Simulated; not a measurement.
**CHAl (singlet): PBE, r2SCAN, PBE0, B3LYP, wB97M-V, HSE06, B2PLYP, RKS PBE0, RPA-PBE over displaced geometries, cc-pVTZ**

Aim: run CHAl (singlet) with these functionals over displaced geometries, and hold them against the top wave-function level at the same points.

The runs use an electronic-structure code, Gaussian basis; cc-pVTZ, all electrons in the functionals, frozen cores in the correlation of double hybrids and RPA.

The runs, in order: PBE, r2SCAN, PBE0, B3LYP, wB97M-V, HSE06, B2PLYP, RKS PBE0, RPA-PBE, at charge 0, singlet; displaced geometry v1; displaced geometry v2 (not every functional at every point).

11 further runs of the same task are left out: 3 for a known fault of the program, 3 that didn't finish, 5 set aside as unsound or not needed.

**1. The system**

The geometry is a PBE0/def2-TZVP stationary point (not a proven minimum).

3 atoms, charge 0, spin multiplicity 1.

Atoms are counted from 1 here; the program's logs count them from 0.

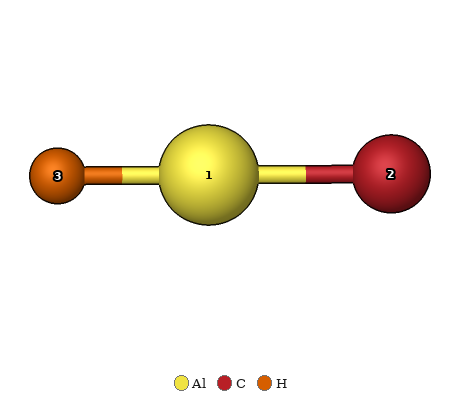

The geometry (aluminium yellow, carbon red, hydrogen orange); atoms are numbered from 1 in the order of the file.

No dispersion term is added; wB97M-V holds VV10 nonlocal correlation. B3LYP takes the VWN-RPA correlation. HSE06 is the plane-wave form.

The geometry shown and the zero of energy belong to the point charge 0, singlet. The yardstick, UCCSD(T), and other wave-function levels (R restricted, U unrestricted, valence and pair active spaces) come from earlier runs.

**2. PBE, charge 0, singlet**

Input file in.yaml:

```yaml
crystal:
  periodic: [false, false, false]
  atoms:
    - {symbol: Al, position_ang: [0.000000, 0.000000, 0.110806]}
    - {symbol: C, position_ang: [0.000000, 0.000000, -1.812723]}
    - {symbol: H, position_ang: [0.000000, 0.000000, 1.701917]}
basis:
  gaussian: {orbitals: cc-pVTZ}
magnetization: {spin_polarized: true, initial_magnetization: 0}
hamiltonian: {xc: {name: PBE}}
output: {orbitals: {seedname: orbitals}}
```

Command:

```sh
$ dft run in.yaml --threads 1 --pin off --events-out ev --progress --plain --max-ram 2393MiB
```

Log (excerpt; [...] marks lines left out):

```text
Functional definition: PBE
  name "PBE"
  cite "Perdew, Burke & Ernzerhof, Phys. Rev. Lett. 77, 3865 (1996) doi:10.1103/PhysRevLett.77.3865"
  parent pbe
[...]
497 factors; their error is unknown
[...]
mean field -7639.13452777 eV, -280.7330159041 hartree, gradient 1.3e-5 eV, S^2 1.005933; 12 other end points of the search recorded, 0 dependent functions left out
reference -7639.13456228 eV, -280.7330171723 hartree; 10, 10 occupied and 68, 68 virtual orbitals, 497 factors
Total energy: -7639.13456228 eV, -280.7330171723 hartree
```

It took 11 s on 1 thread of Arm Neoverse V1, shared host.

From the report: ⟨S²⟩ of the determinant 1.006 (pure singlet: 0.00). The determinant is far from a pure spin state, so its energy mixes those of several spin states (harmless only where they are near-degenerate, as at dissociation).

**3. PBE, displaced geometry v1**

Input file in.yaml:

```yaml
crystal:
  periodic: [false, false, false]
  atoms:
    - {symbol: Al, position_ang: [-0.015433, -0.009008, 0.132446]}
    - {symbol: C, position_ang: [-0.016266, -0.025151, -1.802236]}
    - {symbol: H, position_ang: [0.031698, 0.034159, 1.669790]}
basis:
  gaussian: {orbitals: cc-pVTZ}
magnetization: {spin_polarized: true, initial_magnetization: 0}
hamiltonian: {xc: {name: PBE}}
output: {orbitals: {seedname: orbitals}}
```

Same command.

Log (excerpt; [...] marks lines left out):

```text
Functional definition: PBE
  name "PBE"
  cite "Perdew, Burke & Ernzerhof, Phys. Rev. Lett. 77, 3865 (1996) doi:10.1103/PhysRevLett.77.3865"
  parent pbe
[...]
497 factors; their error is unknown
[...]
mean field -7639.10234961 eV, -280.7318333785 hartree, gradient 5.1e-6 eV, S^2 1.005968; 18 other end points of the search recorded, 0 dependent functions left out
reference -7639.10238432 eV, -280.7318346541 hartree; 10, 10 occupied and 68, 68 virtual orbitals, 497 factors
Total energy: -7639.10238432 eV, -280.7318346541 hartree
```

It took 21 s on 1 thread of Arm Neoverse V1, shared host.

From the report: ⟨S²⟩ of the determinant 1.006 (pure singlet: 0.00). The determinant is far from a pure spin state, so its energy mixes those of several spin states (harmless only where they are near-degenerate, as at dissociation).

From charge 0, singlet: +32.2 meV.

**4. PBE, displaced geometry v2**

Input file in.yaml:

```yaml
crystal:
  periodic: [false, false, false]
  atoms:
    - {symbol: Al, position_ang: [0.084376, 0.005225, 0.105804]}
    - {symbol: C, position_ang: [-0.080498, 0.013599, -1.806132]}
    - {symbol: H, position_ang: [-0.003878, -0.018825, 1.700328]}
basis:
  gaussian: {orbitals: cc-pVTZ}
magnetization: {spin_polarized: true, initial_magnetization: 0}
hamiltonian: {xc: {name: PBE}}
output: {orbitals: {seedname: orbitals}}
```

Launched as before.

Log (excerpt; [...] marks lines left out):

```text
Functional definition: PBE
  name "PBE"
  cite "Perdew, Burke & Ernzerhof, Phys. Rev. Lett. 77, 3865 (1996) doi:10.1103/PhysRevLett.77.3865"
  parent pbe
[...]
497 factors; their error is unknown
[...]
mean field -7639.13458682 eV, -280.7330180742 hartree, gradient 6.9e-6 eV, S^2 1.006263; 17 other end points of the search recorded, 0 dependent functions left out
reference -7639.13462134 eV, -280.7330193429 hartree; 10, 10 occupied and 68, 68 virtual orbitals, 497 factors
Total energy: -7639.13462134 eV, -280.7330193429 hartree
```

Run time: 17 s. Hardware: 1 thread of Arm Neoverse V1, shared host.

From the report: ⟨S²⟩ of the determinant 1.006 (pure singlet: 0.00). The determinant is far from a pure spin state, so its energy mixes those of several spin states (harmless only where they are near-degenerate, as at dissociation).

From charge 0, singlet: -0.1 meV.

**5. r2SCAN, charge 0, singlet**

Input file in.yaml:

```yaml
crystal:
  periodic: [false, false, false]
  atoms:
    - {symbol: Al, position_ang: [0.000000, 0.000000, 0.110806]}
    - {symbol: C, position_ang: [0.000000, 0.000000, -1.812723]}
    - {symbol: H, position_ang: [0.000000, 0.000000, 1.701917]}
basis:
  gaussian: {orbitals: cc-pVTZ}
magnetization: {spin_polarized: true, initial_magnetization: 0}
hamiltonian: {xc: {name: r2SCAN}}
output: {forces: true}
```

The command is unchanged.

Log:

```text
Functional definition: r2SCAN
  name "r2SCAN"
  cite "Furness, Kaplan, Ning, Perdew & Sun, J. Phys. Chem. Lett. 11, 8208 (2020) doi:10.1021/acs.jpclett.0c02405"
  cite "Furness, Kaplan, Ning, Perdew & Sun, J. Phys. Chem. Lett. 11, 9248 (2020) doi:10.1021/acs.jpclett.0c03077"
  parent r2scan
  parameter k0 = 0.174
  parameter k1 = 0.065
  parameter a1 = 4.9479
  exchange = r2scan_x(k0 = k0, k1 = k1, a1 = a1)
  correlation = r2scan_c
497 factors; their error is unknown
mean field evaluation 1: about -7636.2919 eV, gradient 2.7e1 eV
mean field evaluation 2: about -7579.1334 eV, gradient 6.6e1 eV
mean field evaluation 4: about -7641.0172 eV, gradient 9.5e0 eV
mean field evaluation 8: about -7642.7628 eV, gradient 4.8e0 eV
mean field evaluation 16: about -7642.9418 eV, gradient 1.3e-5 eV
mean field evaluation 32: about -7642.9418 eV, gradient 1.6e-2 eV
mean field evaluation 64: about -7642.9232 eV, gradient 9.2e-1 eV
mean field -7642.94184671 eV, -280.8729322947 hartree, gradient 4.9e-5 eV, S^2 1.012419; 5 other end points of the search recorded, 0 dependent functions left out
the calculation of the forces begins
reference -7642.94186125 eV, -280.8729328288 hartree; 10, 10 occupied and 68, 68 virtual orbitals, 497 factors
Total energy: -7642.94186125 eV, -280.8729328288 hartree
Atom 0 at     0.000000     0.000000     0.110806 Å, force    -0.000000    -0.000000    -0.094365 eV/Å
Atom 1 at     0.000000     0.000000    -1.812723 Å, force     0.000000    -0.000000    -0.052094 eV/Å
Atom 2 at     0.000000     0.000000     1.701917 Å, force     0.000000     0.000000     0.146459 eV/Å
Dipole moment:     0.000000    -0.000000     0.712761 e Å
```

Wall time 15 s (1 thread of Arm Neoverse V1, shared host).

From the report: ⟨S²⟩ of the determinant 1.012 (pure singlet: 0.00). The determinant is far from a pure spin state, so its energy mixes those of several spin states (harmless only where they are near-degenerate, as at dissociation).

**6. r2SCAN, displaced geometry v1**

Input file in.yaml:

```yaml
crystal:
  periodic: [false, false, false]
  atoms:
    - {symbol: Al, position_ang: [-0.015433, -0.009008, 0.132446]}
    - {symbol: C, position_ang: [-0.016266, -0.025151, -1.802236]}
    - {symbol: H, position_ang: [0.031698, 0.034159, 1.669790]}
basis:
  gaussian: {orbitals: cc-pVTZ}
magnetization: {spin_polarized: true, initial_magnetization: 0}
hamiltonian: {xc: {name: r2SCAN}}
output: {forces: true}
```

Same command.

Log:

```text
Functional definition: r2SCAN
  name "r2SCAN"
  cite "Furness, Kaplan, Ning, Perdew & Sun, J. Phys. Chem. Lett. 11, 8208 (2020) doi:10.1021/acs.jpclett.0c02405"
  cite "Furness, Kaplan, Ning, Perdew & Sun, J. Phys. Chem. Lett. 11, 9248 (2020) doi:10.1021/acs.jpclett.0c03077"
  parent r2scan
  parameter k0 = 0.174
  parameter k1 = 0.065
  parameter a1 = 4.9479
  exchange = r2scan_x(k0 = k0, k1 = k1, a1 = a1)
  correlation = r2scan_c
497 factors; their error is unknown
mean field evaluation 1: about -7636.2822 eV, gradient 2.7e1 eV
mean field evaluation 2: about -7579.1680 eV, gradient 6.6e1 eV
mean field evaluation 4: about -7641.0020 eV, gradient 9.5e0 eV
mean field evaluation 8: about -7642.6987 eV, gradient 4.9e0 eV
mean field evaluation 16: about -7642.9148 eV, gradient 2.7e-5 eV
mean field evaluation 32: about -7642.9148 eV, gradient 9.0e-10 eV
mean field evaluation 64: about -7642.9148 eV, gradient 2.2e-2 eV
mean field evaluation 96: about -7641.8807 eV, gradient 6.2e0 eV
mean field -7642.91479811 eV, -280.8719382767 hartree, gradient 5.2e-10 eV, S^2 1.012495; 7 other end points of the search recorded, 0 dependent functions left out
the calculation of the forces begins
reference -7642.91481272 eV, -280.8719388137 hartree; 10, 10 occupied and 68, 68 virtual orbitals, 497 factors
Total energy: -7642.91481272 eV, -280.8719388137 hartree
Atom 0 at    -0.015433    -0.009008     0.132446 Å, force    -0.028538    -0.026954    -1.032082 eV/Å
Atom 1 at    -0.016266    -0.025151    -1.802236 Å, force     0.000547     0.001479     0.139061 eV/Å
Atom 2 at     0.031698     0.034159     1.669790 Å, force     0.027991     0.025476     0.893021 eV/Å
Dipole moment:    -0.002756     0.004151     0.738016 e Å
```

Wall time 37 s (1 thread of Arm Neoverse V1, shared host).

From the report: ⟨S²⟩ of the determinant 1.012 (pure singlet: 0.00). The determinant is far from a pure spin state, so its energy mixes those of several spin states (harmless only where they are near-degenerate, as at dissociation).

From charge 0, singlet: +27.0 meV.

**7. r2SCAN, displaced geometry v2**

Input file in.yaml:

```yaml
crystal:
  periodic: [false, false, false]
  atoms:
    - {symbol: Al, position_ang: [0.084376, 0.005225, 0.105804]}
    - {symbol: C, position_ang: [-0.080498, 0.013599, -1.806132]}
    - {symbol: H, position_ang: [-0.003878, -0.018825, 1.700328]}
basis:
  gaussian: {orbitals: cc-pVTZ}
magnetization: {spin_polarized: true, initial_magnetization: 0}
hamiltonian: {xc: {name: r2SCAN}}
output: {forces: true}
```

Launched as before.

Log:

```text
Functional definition: r2SCAN
  name "r2SCAN"
  cite "Furness, Kaplan, Ning, Perdew & Sun, J. Phys. Chem. Lett. 11, 8208 (2020) doi:10.1021/acs.jpclett.0c02405"
  cite "Furness, Kaplan, Ning, Perdew & Sun, J. Phys. Chem. Lett. 11, 9248 (2020) doi:10.1021/acs.jpclett.0c03077"
  parent r2scan
  parameter k0 = 0.174
  parameter k1 = 0.065
  parameter a1 = 4.9479
  exchange = r2scan_x(k0 = k0, k1 = k1, a1 = a1)
  correlation = r2scan_c
497 factors; their error is unknown
mean field evaluation 1: about -7636.2660 eV, gradient 2.7e1 eV
mean field evaluation 2: about -7580.5788 eV, gradient 6.6e1 eV
mean field evaluation 4: about -7640.8463 eV, gradient 1.1e1 eV
mean field evaluation 8: about -7642.7562 eV, gradient 4.9e0 eV
mean field evaluation 16: about -7642.9423 eV, gradient 1.6e-5 eV
mean field evaluation 32: about -7642.9423 eV, gradient 5.3e-3 eV
mean field evaluation 64: about -7642.9423 eV, gradient 1.2e-3 eV
mean field evaluation 96: about -7642.9423 eV, gradient 1.7e-4 eV
mean field evaluation 128: about -7641.6623 eV, gradient 2.8e0 eV
mean field evaluation 160: about -7642.2374 eV, gradient 1.9e-5 eV
mean field evaluation 192: about -7642.3032 eV, gradient 5.7e-1 eV
mean field -7642.94234953 eV, -280.8729507729 hartree, gradient 5.6e-10 eV, S^2 1.013351; 16 other end points of the search recorded, 0 dependent functions left out
the calculation of the forces begins
reference -7642.94236408 eV, -280.8729513076 hartree; 10, 10 occupied and 68, 68 virtual orbitals, 497 factors
Total energy: -7642.94236408 eV, -280.8729513076 hartree
Atom 0 at     0.084376     0.005225     0.105804 Å, force     0.014585     0.000650     0.041481 eV/Å
Atom 1 at    -0.080498     0.013599    -1.806132 Å, force    -0.010004     0.000405    -0.106536 eV/Å
Atom 2 at    -0.003878    -0.018825     1.700328 Å, force    -0.004580    -0.001055     0.065055 eV/Å
Dipole moment:     0.078286    -0.001691     0.700658 e Å
```

Wall time 95 s (1 thread of Arm Neoverse V1, shared host).

From the report: ⟨S²⟩ of the determinant 1.013 (pure singlet: 0.00). The determinant is far from a pure spin state, so its energy mixes those of several spin states (harmless only where they are near-degenerate, as at dissociation).

From charge 0, singlet: -0.5 meV.

**8. PBE0, charge 0, singlet**

Input file in.yaml:

```yaml
crystal:
  periodic: [false, false, false]
  atoms:
    - {symbol: Al, position_ang: [0.000000, 0.000000, 0.110806]}
    - {symbol: C, position_ang: [0.000000, 0.000000, -1.812723]}
    - {symbol: H, position_ang: [0.000000, 0.000000, 1.701917]}
basis:
  gaussian: {orbitals: cc-pVTZ}
magnetization: {spin_polarized: true, initial_magnetization: 0}
hamiltonian: {xc: {name: PBE0}}
output: {forces: true, orbitals: {seedname: orbitals}}
```

The command is unchanged.

Log (excerpt; [...] marks lines left out):

```text
Functional definition: PBE0
  name "PBE0"
  cite "Adamo & Barone, J. Chem. Phys. 110, 6158 (1999) doi:10.1063/1.478522"
  cite "Perdew, Burke & Ernzerhof, Phys. Rev. Lett. 77, 3865 (1996) doi:10.1103/PhysRevLett.77.3865"
  parent pbe
[...]
518 factors; their error is unknown
[...]
mean field -7639.69024747 eV, -280.7534382265 hartree, gradient 2.4e-5 eV, S^2 1.007007; 7 other end points of the search recorded, 0 dependent functions left out
[...]
reference -7639.69027318 eV, -280.7534391712 hartree; 10, 10 occupied and 68, 68 virtual orbitals, 518 factors
Total energy: -7639.69027318 eV, -280.7534391712 hartree
Atom 0 at     0.000000     0.000000     0.110806 Å, force     0.000000    -0.000000    -0.157259 eV/Å
Atom 1 at     0.000000     0.000000    -1.812723 Å, force    -0.000000     0.000000     0.038970 eV/Å
Atom 2 at     0.000000     0.000000     1.701917 Å, force    -0.000000     0.000000     0.118289 eV/Å
Dipole moment:     0.000000    -0.000000     0.741175 e Å
```

Wall time 7.5 s (1 thread of Arm Neoverse V1, shared host).

From the report: ⟨S²⟩ of the determinant 1.007 (pure singlet: 0.00). The determinant is far from a pure spin state, so its energy mixes those of several spin states (harmless only where they are near-degenerate, as at dissociation).

**9. PBE0, displaced geometry v1**

Input file in.yaml:

```yaml
crystal:
  periodic: [false, false, false]
  atoms:
    - {symbol: Al, position_ang: [-0.015433, -0.009008, 0.132446]}
    - {symbol: C, position_ang: [-0.016266, -0.025151, -1.802236]}
    - {symbol: H, position_ang: [0.031698, 0.034159, 1.669790]}
basis:
  gaussian: {orbitals: cc-pVTZ}
magnetization: {spin_polarized: true, initial_magnetization: 0}
hamiltonian: {xc: {name: PBE0}}
output: {forces: true, orbitals: {seedname: orbitals}}
```

Launched as before.

Log (excerpt; [...] marks lines left out):

```text
Functional definition: PBE0
  name "PBE0"
  cite "Adamo & Barone, J. Chem. Phys. 110, 6158 (1999) doi:10.1063/1.478522"
  cite "Perdew, Burke & Ernzerhof, Phys. Rev. Lett. 77, 3865 (1996) doi:10.1103/PhysRevLett.77.3865"
  parent pbe
[...]
518 factors; their error is unknown
[...]
mean field -7639.66332720 eV, -280.7524489248 hartree, gradient 7.7e-6 eV, S^2 1.007060; 11 other end points of the search recorded, 0 dependent functions left out
[...]
reference -7639.66335306 eV, -280.7524498751 hartree; 10, 10 occupied and 68, 68 virtual orbitals, 518 factors
Total energy: -7639.66335306 eV, -280.7524498751 hartree
Atom 0 at    -0.015433    -0.009008     0.132446 Å, force    -0.023051    -0.023952    -1.104102 eV/Å
Atom 1 at    -0.016266    -0.025151    -1.802236 Å, force    -0.001597     0.000816     0.230494 eV/Å
Atom 2 at     0.031698     0.034159     1.669790 Å, force     0.024648     0.023136     0.873607 eV/Å
Dipole moment:    -0.003068     0.004174     0.766134 e Å
```

Wall time 20 s (1 thread of Arm Neoverse V1, shared host).

From the report: ⟨S²⟩ of the determinant 1.007 (pure singlet: 0.00). The determinant is far from a pure spin state, so its energy mixes those of several spin states (harmless only where they are near-degenerate, as at dissociation).

From charge 0, singlet: +26.9 meV.

**10. PBE0, displaced geometry v2**

Input file in.yaml:

```yaml
crystal:
  periodic: [false, false, false]
  atoms:
    - {symbol: Al, position_ang: [0.084376, 0.005225, 0.105804]}
    - {symbol: C, position_ang: [-0.080498, 0.013599, -1.806132]}
    - {symbol: H, position_ang: [-0.003878, -0.018825, 1.700328]}
basis:
  gaussian: {orbitals: cc-pVTZ}
magnetization: {spin_polarized: true, initial_magnetization: 0}
hamiltonian: {xc: {name: PBE0}}
output: {forces: true, orbitals: {seedname: orbitals}}
```

The command is unchanged.

Log (excerpt; [...] marks lines left out):

```text
Functional definition: PBE0
  name "PBE0"
  cite "Adamo & Barone, J. Chem. Phys. 110, 6158 (1999) doi:10.1063/1.478522"
  cite "Perdew, Burke & Ernzerhof, Phys. Rev. Lett. 77, 3865 (1996) doi:10.1103/PhysRevLett.77.3865"
  parent pbe
[...]
518 factors; their error is unknown
[...]
mean field -7639.68965646 eV, -280.7534165071 hartree, gradient 6.3e-10 eV, S^2 1.007865; 9 other end points of the search recorded, 0 dependent functions left out
[...]
reference -7639.68968226 eV, -280.7534174555 hartree; 10, 10 occupied and 68, 68 virtual orbitals, 518 factors
Total energy: -7639.68968226 eV, -280.7534174555 hartree
Atom 0 at     0.084376     0.005225     0.105804 Å, force    -0.014779    -0.000944    -0.015932 eV/Å
Atom 1 at    -0.080498     0.013599    -1.806132 Å, force     0.006629     0.000747    -0.022548 eV/Å
Atom 2 at    -0.003878    -0.018825     1.700328 Å, force     0.008150     0.000197     0.038480 eV/Å
Dipole moment:     0.081983    -0.001750     0.729223 e Å
```

Run time: 31 s. Hardware: 1 thread of Arm Neoverse V1, shared host.

From the report: ⟨S²⟩ of the determinant 1.008 (pure singlet: 0.00). The determinant is far from a pure spin state, so its energy mixes those of several spin states (harmless only where they are near-degenerate, as at dissociation).

From charge 0, singlet: +0.6 meV.

**11. B3LYP, charge 0, singlet**

Input file in.yaml:

```yaml
crystal:
  periodic: [false, false, false]
  atoms:
    - {symbol: Al, position_ang: [0.000000, 0.000000, 0.110806]}
    - {symbol: C, position_ang: [0.000000, 0.000000, -1.812723]}
    - {symbol: H, position_ang: [0.000000, 0.000000, 1.701917]}
basis:
  gaussian: {orbitals: cc-pVTZ}
magnetization: {spin_polarized: true, initial_magnetization: 0}
hamiltonian: {xc: {name: B3LYP}}
```

Launched as before.

Log (excerpt; [...] marks lines left out):

```text
Functional definition: B3LYP
  name "B3LYP"
  cite "Stephens, Devlin, Chabalowski & Frisch, J. Phys. Chem. 98, 11623 (1994) doi:10.1021/j100096a001"
  cite "Becke, Phys. Rev. A 38, 3098 (1988) doi:10.1103/PhysRevA.38.3098"
  cite "Lee, Yang & Parr, Phys. Rev. B 37, 785 (1988) doi:10.1103/PhysRevB.37.785"
  cite "Vosko, Wilk & Nusair, Can. J. Phys. 58, 1200 (1980) doi:10.1139/p80-159"
[...]
509 factors; their error is unknown
[...]
mean field -7644.93096082 eV, -280.9460308896 hartree, gradient 1.9e-5 eV, S^2 1.004849; 7 other end points of the search recorded, 0 dependent functions left out
reference -7644.93115732 eV, -280.9460381111 hartree; 10, 10 occupied and 68, 68 virtual orbitals, 509 factors
Total energy: -7644.93115732 eV, -280.9460381111 hartree
```

Wall time 7 s (1 thread of Arm Neoverse V1, shared host).

From the report: ⟨S²⟩ of the determinant 1.005 (pure singlet: 0.00). The determinant is far from a pure spin state, so its energy mixes those of several spin states (harmless only where they are near-degenerate, as at dissociation).

**12. B3LYP, displaced geometry v1**

Input file in.yaml:

```yaml
crystal:
  periodic: [false, false, false]
  atoms:
    - {symbol: Al, position_ang: [-0.015433, -0.009008, 0.132446]}
    - {symbol: C, position_ang: [-0.016266, -0.025151, -1.802236]}
    - {symbol: H, position_ang: [0.031698, 0.034159, 1.669790]}
basis:
  gaussian: {orbitals: cc-pVTZ}
magnetization: {spin_polarized: true, initial_magnetization: 0}
hamiltonian: {xc: {name: B3LYP}}
```

The command is unchanged.

Log (excerpt; [...] marks lines left out):

```text
Functional definition: B3LYP
  name "B3LYP"
  cite "Stephens, Devlin, Chabalowski & Frisch, J. Phys. Chem. 98, 11623 (1994) doi:10.1021/j100096a001"
  cite "Becke, Phys. Rev. A 38, 3098 (1988) doi:10.1103/PhysRevA.38.3098"
  cite "Lee, Yang & Parr, Phys. Rev. B 37, 785 (1988) doi:10.1103/PhysRevB.37.785"
  cite "Vosko, Wilk & Nusair, Can. J. Phys. 58, 1200 (1980) doi:10.1139/p80-159"
[...]
509 factors; their error is unknown
[...]
mean field -7644.90840738 eV, -280.9452020660 hartree, gradient 5.5e-6 eV, S^2 1.004882; 14 other end points of the search recorded, 0 dependent functions left out
reference -7644.90860411 eV, -280.9452092958 hartree; 10, 10 occupied and 68, 68 virtual orbitals, 509 factors
Total energy: -7644.90860411 eV, -280.9452092958 hartree
```

Wall time 18 s (1 thread of Arm Neoverse V1, shared host).

From the report: ⟨S²⟩ of the determinant 1.005 (pure singlet: 0.00). The determinant is far from a pure spin state, so its energy mixes those of several spin states (harmless only where they are near-degenerate, as at dissociation).

From charge 0, singlet: +22.6 meV.

(Part 1 of 3 ends here.)
